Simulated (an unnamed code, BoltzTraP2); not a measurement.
**CrAgO2: deformation potentials from strained cells**

What does a small strain do to the gap and valleys of CrAgO2? The cell was relaxed beforehand at this level; its volume lies 0.2 % over that of the starting entry.

Program: the unnamed code. Level of theory: DFT PBEsol+U, scalar-relativistic, plane waves, PAW. Results are calculated unless marked as measured.

### Step 1. Set-up

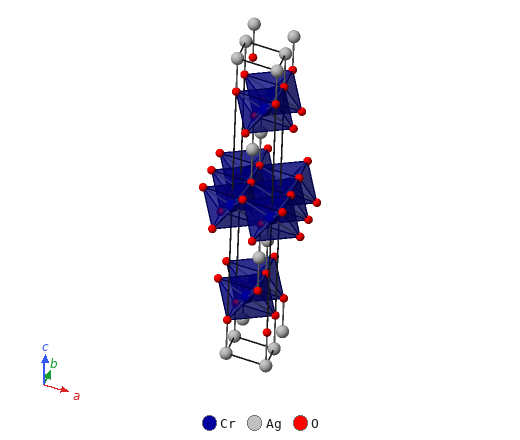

Start, viewed slightly off an axis; chromium blue, silver light grey, oxygen red. 1×2×1 cells are drawn. This picture shows the conventional cell, with its axes. Some periodic images of atoms are drawn too.

### Step 2. Tight relaxation

The runs that follow take small differences, which need a base closer to rest than an ordinary relaxation gives.

File input.yaml:

```yaml
crystal:
  lattice:
    - [1.5003693385, 0.8662384762, 6.1171500687]
    - [-1.5003693385, 0.8662384762, 6.1171500687]
    - [0.0, -1.7324774482, 6.1171499985]
  atoms:
    - { symbol: Cr, position: [0.5, 0.5, 0.5], spin: 2.74 }
    - { symbol: Ag, position: [1.0, 0.0, 0.0] }
    - { symbol: O, position: [0.11288397, 0.11288397, 0.11288397] }
    - { symbol: O, position: [0.88711603, 0.88711603, 0.88711603] }
kpoints:
  mp_grid: { grid: [12, 12, 12] }
hamiltonian:
  xc: pbesol
  hubbard: { sites: [{ species: Cr, l: d, u_eff: 3.7 }] }
scf:
  occupations: { method: gaussian, width: 0.02 }
output:
  forces: true
  stress: true
  eigenvalues: true
  populations: true
magnetization:
  spin_polarized: true
relax:
  adjacent_minimum: "off"
  f_tol: 0.001
  max_steps: 60
  cell: { stress_tol: 0.01 }
```

Started as:

```
$ dft run input.yaml --threads 2 --pin off --max-ram 5120MiB --backend cpu --events-out ev --progress --plain --runs-dir out
```

Numbers of over 12 decimals in the logs are rounded to 6 here.

Log:

```text
[...]
- { symbol: Ag, position: [1.0, 0.0, 0.0] }
    - { symbol: O, position: [0.112884, 0.112884, 0.11288397] }
    - { symbol: O, position: [0.887116, 0.887116, 0.887116] }
--- Löwdin populations: 4 sites ---
  site symbol       q [e]    m [muB]
     0     Cr     12.7337     2.9960
     1     Ag     18.4679     0.0404
     2      O      6.8006    -0.0416
     3      O      6.8006    -0.0416
  spilling = 0.004380 (of n_electrons = 45.000000)
[key lines of the parts left out:]
SCF converged after 8 iterations
Magnetization: 3.0000 μB (24.0000 up, 21.0000 down)
Free energy (F): -11991.273611 eV
Fermi energy:    12.882773 eV
P = ⅓ Tr σ = 0.0025 GPa (0.025 kbar)
```

Run time: 24 s. Hardware: 2 threads of AMD EPYC 9R45, shared host; peak memory 0.95 GiB; 46 s of CPU time.

Little changed from the start: no atom moved by 0.005 Å and no cell edge by 0.1 %.

This step gave:

```yaml
free_energy: -11991.2736 eV
magnetization: 3.000 μB
absolute_magnetization: 3.235 μB
site_moments: 2.490, 0.001674, -0.04532, -0.04532 μB
pressure: 0.002519 GPa
energy_per_atom: -2997.8184 eV
volume_per_atom: 11.93 Å³
gap_by_spin: 1.621, 1.942 eV
vbm_k: 0.1667, -0.5, -0.25
cbm_k: 0.08333, 0.4167, 0.4167
gap_on_the_ground_state_mesh: 1.621 eV
direct_gap_on_the_ground_state_mesh: 2.400 eV
```

### Step 3. Effective masses

The curvature is taken from levels at small steps around each extremum, in 13 directions and at two step lengths.

input.yaml, the sections that differ from step 2:

```yaml
scf:
  occupations: { method: gaussian, width: 0.01 }
  n_extra_bands: 10
output:
  eigenvalues: true
  populations: true
  eigenstates:
    kpoints:
      - [0.089850304, 0.41188791, 0.41188791]
      - [0.091760634, 0.409977581, 0.41188791]
      - [0.090953233, 0.412990839, 0.409682052]
      - [0.097638901, 0.419676508, 0.419676508]
      - [0.091981, 0.411316992, 0.410328133]
      - [0.090421222, 0.409757215, 0.413447688]
      - [0.096708481, 0.416044473, 0.41739528]
      - [0.085693741, 0.405029733, 0.40638054]
      [... 204 more points cut here ...]
checkpoint:
  read: start.run
  write: ck
  compress: false
  write_wavefunctions: false
  write_every: 100000
# crystal, kpoints, hamiltonian, magnetization: as in step 2
# relax: removed
```

Log:

```text
[...]
k-point 188 ↓: bands = [... 19 lower, 10.9525, 10.9525, 15.2776, 15.9453, 15.9453, 16.4985, 17.5605, 17.5605, ... 6 higher]
Occupation matrices written to <dir>
--- Löwdin populations: 4 sites ---
  site symbol       q [e]    m [muB]
     0     Cr     12.7337     2.9961
     1     Ag     18.4679     0.0404
     2      O      6.8006    -0.0416
     3      O      6.8006    -0.0416
  spilling = 0.004380 (of n_electrons = 45.000000)
[key lines of the parts left out:]
SCF converged after 2 iterations
Magnetization: 3.0000 μB (24.0000 up, 21.0000 down)
Free energy (F): -11991.273678 eV
Fermi energy:    12.882686 eV
```

Elapsed: 9.4 s, on 2 threads; peak memory 0.8 GiB.

Numbers from this step:

```
free energy                     : -11991.2737 eV
gap                             : 1.614 eV
least direct gap at the extrema : 2.364 eV
```

Principal masses from central differences at 0.008 and 0.03 1/Å; none where several bands meet, where no mass tensor could be fitted or where the gap at the point is too small for a parabola; further search points (duplicates, points on the flank of a listed extremum, points without a mass tensor) are left out. Band extrema:

| band | point | k1 | k2 | k3 | valleys in the zone | degeneracy | E - E_VBM (eV) | direct gap there (eV) | m1 (m_e) | m2 (m_e) | m3 (m_e) | DOS mass of one valley (m_e) | conductivity mass (m_e) | non-parabolicity (1/eV) |
| --- | --- | --- | --- | --- | --- | --- | --- | --- | --- | --- | --- | --- | --- | --- |
| conduction | (0.09,0.41,0.41) | 0.0899 | 0.4119 | 0.4119 | 6 | 1 | 1.614 | 2.364 | 0.526 | 0.625 | 1.02 | 0.696 | 0.67 | - |
| conduction | Γ | 0 | 0 | 0 | 1 | 1 | 1.626 | 3.111 | 0.279 | 1.48 | 1.49 | 0.85 | 0.608 | - |
| valence | (-0.79,-0.5,-0.21) | 0.2112 | -0.5 | -0.2112 | 6 | 1 | 0 | 3.12 | - | - | - | - | - | - |

The refined gap is 1.614 eV, 7 meV under the value on the ground-state mesh, which misses an extremum.

### Step 4. Strained cell: uniform, +0.5 %

Uniform scaling of the cell gives the volume potentials and the stiffness against it.

The cell differs from the one that the last finished run ended in (a 6.358 → 6.390 Å, b 6.358 → 6.390 Å, c 6.358 → 6.390 Å).

File input.yaml:

```yaml
crystal:
  lattice:
    - [1.5078711852, 0.8705696686, 6.147735819]
    - [-1.5078711852, 0.8705696686, 6.147735819]
    - [0.0, -1.7411398354, 6.1477357485]
  atoms:
    - { symbol: Cr, position: [0.5, 0.5, 0.5], spin: 2.74 }
    - { symbol: Ag, position: [1.0, 0.0, 0.0] }
    - { symbol: O, position: [0.11288397, 0.11288397, 0.11288397] }
    - { symbol: O, position: [0.88711603, 0.88711603, 0.88711603] }
kpoints:
  mp_grid: { grid: [9, 9, 9] }
hamiltonian:
  xc: pbesol
  hubbard: { sites: [{ species: Cr, l: d, u_eff: 3.7 }] }
scf:
  occupations: { method: gaussian, width: 0.01 }
  n_extra_bands: 7
output:
  forces: true
  stress: true
  eigenvalues: true
  populations: true
  eigenstates:
    kpoints:
      - [-0.089850304, -0.41188791, -0.41188791]
      - [-0.41188791, -0.089850304, -0.41188791]
      - [-0.41188791, -0.41188791, -0.089850304]
      - [0.0, 0.0, 0.0]
      - [-0.211162308, 0.5, 0.211162308]
      - [-0.211162308, 0.211162308, 0.5]
      - [0.5, -0.211162308, 0.211162308]
  write_potential: true
  volumetric_format: npy
magnetization:
  spin_polarized: true
relax:
  adjacent_minimum: "off"
  f_tol: 0.002
  max_steps: 30
```

Log:

```text
[...]
- { symbol: Ag, position: [1.0, 0.0, -5.551115123125783e-17] }
    - { symbol: O, position: [0.113042, 0.113042, 0.113042] }
    - { symbol: O, position: [0.886958, 0.886958, 0.886958] }
--- Löwdin populations: 4 sites ---
  site symbol       q [e]    m [muB]
     0     Cr     12.7276     3.0058
     1     Ag     18.4698     0.0397
     2      O      6.8023    -0.0465
     3      O      6.8023    -0.0465
  spilling = 0.004399 (of n_electrons = 45.000000)
[key lines of the parts left out:]
SCF converged after 5 iterations
Magnetization: 3.0000 μB (24.0000 up, 21.0000 down)
Free energy (F): -11991.268207 eV
Fermi energy:    12.555085 eV
P = ⅓ Tr σ = -2.3867 GPa (-23.867 kbar)
```

Wall time 19 s (2 threads); peak memory 0.69 GiB; 36 s of CPU time.

No atom moved by 0.005 Å in the relaxation.

From the run's Fermi level; bands 1 to 45 are filled; both spin channels merged, filled and empty levels each in order. Levels at the listed points:

| k1 | k2 | k3 | band 43 (eV) | band 44 (eV) | band 45 (eV) | band 46 (eV) | band 47 (eV) | band 48 (eV) |
| --- | --- | --- | --- | --- | --- | --- | --- | --- |
| -0.0899 | -0.4119 | -0.4119 | -2.033 | -1.951 | -1.529 | 0.8096 | 1.377 | 2.837 |
| -0.4119 | -0.0899 | -0.4119 | -2.033 | -1.951 | -1.529 | 0.8096 | 1.377 | 2.837 |
| -0.4119 | -0.4119 | -0.0899 | -2.033 | -1.951 | -1.529 | 0.8096 | 1.377 | 2.837 |
| 0 | 0 | 0 | -2.462 | -2.462 | -2.247 | 0.8048 | 1.242 | 2.979 |
| -0.2112 | 0.5 | 0.2112 | -1.928 | -1.293 | -0.7914 | 2.308 | 2.382 | 3.326 |
| -0.2112 | 0.2112 | 0.5 | -1.928 | -1.293 | -0.7914 | 2.308 | 2.382 | 3.326 |
| 0.5 | -0.2112 | 0.2112 | -1.928 | -1.293 | -0.7914 | 2.308 | 2.382 | 3.326 |

The pressure is -2.39 GPa.

### Step 5. Strained cell: uniform, -0.5 %

The same strain reversed: the difference of the two runs gives the linear term.

The cell differs from the one that the last finished run ended in (a 6.390 → 6.326 Å, b 6.390 → 6.326 Å, c 6.390 → 6.326 Å).

input.yaml, as its differences from that of step 4:

```diff
@@ -2,5 +2,5 @@
   lattice:
-    - [1.5078711852, 0.8705696686, 6.147735819]
-    - [-1.5078711852, 0.8705696686, 6.147735819]
-    - [0.0, -1.7411398354, 6.1477357485]
+    - [1.4928674918, 0.8619072838, 6.0865643184]
+    - [-1.4928674918, 0.8619072838, 6.0865643184]
+    - [0.0, -1.7238150609, 6.0865642485]
   atoms:
```

Log:

```text
[...]
Crystal: 4 atoms, lattice volume = 46.990 Å³
Basis set: ecut = 420 eV, 903 PW (Γ), FFT grids on a1−a2, a2, −a2+a3, exchange–correlation on 40×90×40 points (8 copies of the dense FFT grid, shifted against one another)
Bands: 30, of which v1, the nominal top of the filled ones, is band 23 counted from 1 (22 counted from 0)
[...]
- { symbol: Ag, position: [1.0, -5.551115123125783e-17, 0.0] }
    - { symbol: O, position: [0.112732, 0.112732, 0.112732] }
    - { symbol: O, position: [0.887268, 0.887268, 0.887268] }
--- Löwdin populations: 4 sites ---
  site symbol       q [e]    m [muB]
     0     Cr     12.7400     2.9862
     1     Ag     18.4660     0.0411
     2      O      6.7989    -0.0367
     3      O      6.7989    -0.0367
  spilling = 0.004362 (of n_electrons = 45.000000)
[key lines of the parts left out:]
SCF converged after 5 iterations
Magnetization: 3.0000 μB (24.0000 up, 21.0000 down)
Free energy (F): -11991.267893 eV
Fermi energy:    13.201484 eV
P = ⅓ Tr σ = 2.5864 GPa (25.864 kbar)
```

Run time: 18 s. Hardware: 2 threads; peak memory 0.67 GiB; 35 s of CPU time.

No atom moved by 0.005 Å in the relaxation.

From the run's Fermi level; bands 1 to 45 are filled; both spin channels merged, filled and empty levels each in order. Levels at the listed points:

| k1 | k2 | k3 | band 43 (eV) | band 44 (eV) | band 45 (eV) | band 46 (eV) | band 47 (eV) | band 48 (eV) |
| --- | --- | --- | --- | --- | --- | --- | --- | --- |
| -0.0899 | -0.4119 | -0.4119 | -2.139 | -2.03 | -1.573 | 0.8165 | 1.347 | 2.86 |
| -0.4119 | -0.0899 | -0.4119 | -2.139 | -2.03 | -1.573 | 0.8165 | 1.347 | 2.86 |
| -0.4119 | -0.4119 | -0.0899 | -2.139 | -2.03 | -1.573 | 0.8165 | 1.347 | 2.86 |
| 0 | 0 | 0 | -2.643 | -2.643 | -2.325 | 0.8436 | 1.33 | 3.001 |
| -0.2112 | 0.5 | 0.2112 | -1.977 | -1.337 | -0.8109 | 2.329 | 2.429 | 3.264 |
| -0.2112 | 0.2112 | 0.5 | -1.977 | -1.337 | -0.8109 | 2.329 | 2.429 | 3.264 |
| 0.5 | -0.2112 | 0.2112 | -1.977 | -1.337 | -0.8109 | 2.329 | 2.429 | 3.264 |

The pressure is 2.59 GPa.

### Step 6. Strained cell: along x, +0.5 %

A stretch along x gives the potentials and stresses for that axis.

input.yaml, as its differences from that of step 5:

```diff
@@ -2,5 +2,5 @@
   lattice:
-    - [1.4928674918, 0.8619072838, 6.0865643184]
-    - [-1.4928674918, 0.8619072838, 6.0865643184]
-    - [0.0, -1.7238150609, 6.0865642485]
+    - [1.5078711852, 0.8662384762, 6.1171500687]
+    - [-1.5078711852, 0.8662384762, 6.1171500687]
+    - [0.0, -1.7324774482, 6.1171499985]
   atoms:
```

Log:

```text
[...]
Crystal: 4 atoms, lattice volume = 47.940 Å³
Basis set: ecut = 420 eV, 919 PW (Γ), FFT grids on a1−a2, a2, −a2+a3, exchange–correlation on 48×90×48 points (8 copies of the dense FFT grid, shifted against one another)
Bands: 30, of which v1, the nominal top of the filled ones, is band 23 counted from 1 (22 counted from 0)
[...]
- { symbol: Ag, position: [1.000000, 0.0, 0.0] }
    - { symbol: O, position: [0.112567, 0.112567, 0.113819] }
    - { symbol: O, position: [0.887433, 0.887433, 0.886181] }
--- Löwdin populations: 4 sites ---
  site symbol       q [e]    m [muB]
     0     Cr     12.7315     3.0000
     1     Ag     18.4685     0.0398
     2      O      6.8013    -0.0434
     3      O      6.8013    -0.0434
  spilling = 0.004385 (of n_electrons = 45.000000)
[key lines of the parts left out:]
SCF converged after 3 iterations
Magnetization: 3.0000 μB (24.0000 up, 21.0000 down)
Free energy (F): -11991.272733 eV
Fermi energy:    12.781126 eV
P = ⅓ Tr σ = -0.7104 GPa (-7.104 kbar)
```

The job ended after 40 s (2 threads; peak memory 1 GiB; 77 s of CPU time).

No atom moved by 0.005 Å in the relaxation.

From the run's Fermi level; bands 1 to 45 are filled; both spin channels merged, filled and empty levels each in order. Levels at the listed points:

| k1 | k2 | k3 | band 43 (eV) | band 44 (eV) | band 45 (eV) | band 46 (eV) | band 47 (eV) | band 48 (eV) |
| --- | --- | --- | --- | --- | --- | --- | --- | --- |
| -0.0899 | -0.4119 | -0.4119 | -2.075 | -1.996 | -1.568 | 0.8052 | 1.369 | 2.831 |
| -0.4119 | -0.0899 | -0.4119 | -2.075 | -1.996 | -1.568 | 0.8052 | 1.369 | 2.831 |
| -0.4119 | -0.4119 | -0.0899 | -2.065 | -1.998 | -1.555 | 0.8093 | 1.377 | 2.831 |
| 0 | 0 | 0 | -2.554 | -2.529 | -2.275 | 0.8307 | 1.273 | 2.974 |
| -0.2112 | 0.5 | 0.2112 | -1.956 | -1.309 | -0.8025 | 2.293 | 2.388 | 3.301 |
| -0.2112 | 0.2112 | 0.5 | -1.975 | -1.311 | -0.8112 | 2.309 | 2.359 | 3.285 |
| 0.5 | -0.2112 | 0.2112 | -1.956 | -1.309 | -0.8025 | 2.293 | 2.388 | 3.301 |

### Step 7. Strained cell: along x, -0.5 %

The opposite sign, so that central differences cancel the even orders.

input.yaml, as its differences from that of step 6:

```diff
@@ -2,4 +2,4 @@
   lattice:
-    - [1.5078711852, 0.8662384762, 6.1171500687]
-    - [-1.5078711852, 0.8662384762, 6.1171500687]
+    - [1.4928674918, 0.8662384762, 6.1171500687]
+    - [-1.4928674918, 0.8662384762, 6.1171500687]
     - [0.0, -1.7324774482, 6.1171499985]
```

Log:

```text
[...]
Crystal: 4 atoms, lattice volume = 47.463 Å³
Basis set: ecut = 420 eV, 907 PW (Γ), FFT grids on a1−a2, a2, −a2+a3, exchange–correlation on 40×90×48 points (8 copies of the dense FFT grid, shifted against one another)
Bands: 30, of which v1, the nominal top of the filled ones, is band 23 counted from 1 (22 counted from 0)
[...]
- { symbol: Ag, position: [1.0, 5.551115123125783e-17, 0.0] }
    - { symbol: O, position: [0.113213, 0.113213, 0.111922] }
    - { symbol: O, position: [0.886787, 0.886787, 0.888078] }
--- Löwdin populations: 4 sites ---
  site symbol       q [e]    m [muB]
     0     Cr     12.7359     2.9921
     1     Ag     18.4673     0.0410
     2      O      6.7999    -0.0398
     3      O      6.7999    -0.0398
  spilling = 0.004377 (of n_electrons = 45.000000)
[key lines of the parts left out:]
SCF converged after 3 iterations
Magnetization: 3.0000 μB (24.0000 up, 21.0000 down)
Free energy (F): -11991.272641 eV
Fermi energy:    12.976400 eV
P = ⅓ Tr σ = 0.7365 GPa (7.365 kbar)
```

It took 39 s on 2 threads; peak memory 1 GiB; 74 s of CPU time.

No atom moved by 0.005 Å in the relaxation.

From the run's Fermi level; bands 1 to 45 are filled; both spin channels merged, filled and empty levels each in order. Levels at the listed points:

| k1 | k2 | k3 | band 43 (eV) | band 44 (eV) | band 45 (eV) | band 46 (eV) | band 47 (eV) | band 48 (eV) |
| --- | --- | --- | --- | --- | --- | --- | --- | --- |
| -0.0899 | -0.4119 | -0.4119 | -2.104 | -1.993 | -1.541 | 0.8135 | 1.35 | 2.858 |
| -0.4119 | -0.0899 | -0.4119 | -2.104 | -1.993 | -1.541 | 0.8135 | 1.35 | 2.858 |
| -0.4119 | -0.4119 | -0.0899 | -2.114 | -1.989 | -1.554 | 0.8097 | 1.342 | 2.857 |
| 0 | 0 | 0 | -2.581 | -2.556 | -2.304 | 0.8116 | 1.291 | 2.994 |
| -0.2112 | 0.5 | 0.2112 | -1.956 | -1.327 | -0.8064 | 2.336 | 2.417 | 3.284 |
| -0.2112 | 0.2112 | 0.5 | -1.936 | -1.324 | -0.7979 | 2.321 | 2.444 | 3.299 |
| 0.5 | -0.2112 | 0.2112 | -1.956 | -1.327 | -0.8064 | 2.336 | 2.417 | 3.284 |

### Step 8. Strained cell: along z, +0.5 %

A stretch along z gives the potentials and stresses for that axis.

input.yaml, as its differences from that of step 7:

```diff
@@ -2,5 +2,5 @@
   lattice:
-    - [1.4928674918, 0.8662384762, 6.1171500687]
-    - [-1.4928674918, 0.8662384762, 6.1171500687]
-    - [0.0, -1.7324774482, 6.1171499985]
+    - [1.5003693385, 0.8662384762, 6.147735819]
+    - [-1.5003693385, 0.8662384762, 6.147735819]
+    - [0.0, -1.7324774482, 6.1477357485]
   atoms:
```

Log:

```text
[...]
Crystal: 4 atoms, lattice volume = 47.940 Å³
Basis set: ecut = 420 eV, 915 PW (Γ), FFT grids on a1−a2, a2, −a2+a3, exchange–correlation on 48×90×48 points (8 copies of the dense FFT grid, shifted against one another)
Bands: 30, of which v1, the nominal top of the filled ones, is band 23 counted from 1 (22 counted from 0)
[...]
- { symbol: O, position: [0.112844, 0.112844, 0.112844] }
    - { symbol: O, position: [0.887156, 0.887156, 0.887156] }
--- Löwdin populations: 4 sites ---
  site symbol       q [e]    m [muB]
     0     Cr     12.7320     2.9978
     1     Ag     18.4687     0.0409
     2      O      6.8009    -0.0429
     3      O      6.8009    -0.0429
  spilling = 0.004391 (of n_electrons = 45.000000)
[key lines of the parts left out:]
SCF converged after 5 iterations
Magnetization: 3.0000 μB (24.0000 up, 21.0000 down)
Free energy (F): -11991.272059 eV
Fermi energy:    12.738469 eV
P = ⅓ Tr σ = -1.0129 GPa (-10.129 kbar)
```

Elapsed: 14 s, on 2 threads; peak memory 0.68 GiB; 27 s of CPU time.

From the run's Fermi level; bands 1 to 45 are filled; both spin channels merged, filled and empty levels each in order. Levels at the listed points:

| k1 | k2 | k3 | band 43 (eV) | band 44 (eV) | band 45 (eV) | band 46 (eV) | band 47 (eV) | band 48 (eV) |
| --- | --- | --- | --- | --- | --- | --- | --- | --- |
| -0.0899 | -0.4119 | -0.4119 | -2.059 | -1.937 | -1.502 | 0.8241 | 1.362 | 2.873 |
| -0.4119 | -0.0899 | -0.4119 | -2.059 | -1.937 | -1.502 | 0.8241 | 1.362 | 2.873 |
| -0.4119 | -0.4119 | -0.0899 | -2.059 | -1.937 | -1.502 | 0.8241 | 1.362 | 2.873 |
| 0 | 0 | 0 | -2.479 | -2.479 | -2.267 | 0.795 | 1.268 | 3.008 |
| -0.2112 | 0.5 | 0.2112 | -1.905 | -1.3 | -0.7803 | 2.351 | 2.439 | 3.329 |
| -0.2112 | 0.2112 | 0.5 | -1.905 | -1.3 | -0.7803 | 2.351 | 2.439 | 3.329 |
| 0.5 | -0.2112 | 0.2112 | -1.905 | -1.3 | -0.7803 | 2.351 | 2.439 | 3.329 |

(Part 1 of 2 ends here.)

[Launcher and loader lines and one remark on files are left out of these logs.]

[Logs are printed without paths, hosts, clocks, repeated set-up lines and the standing remarks that a program may print on its own settings, such as how far it seeks lower states.]

[Hosts, paths, dates, database ids (printed as entryN), source tags and the programs' standing remarks are cut or masked in the printed files.]
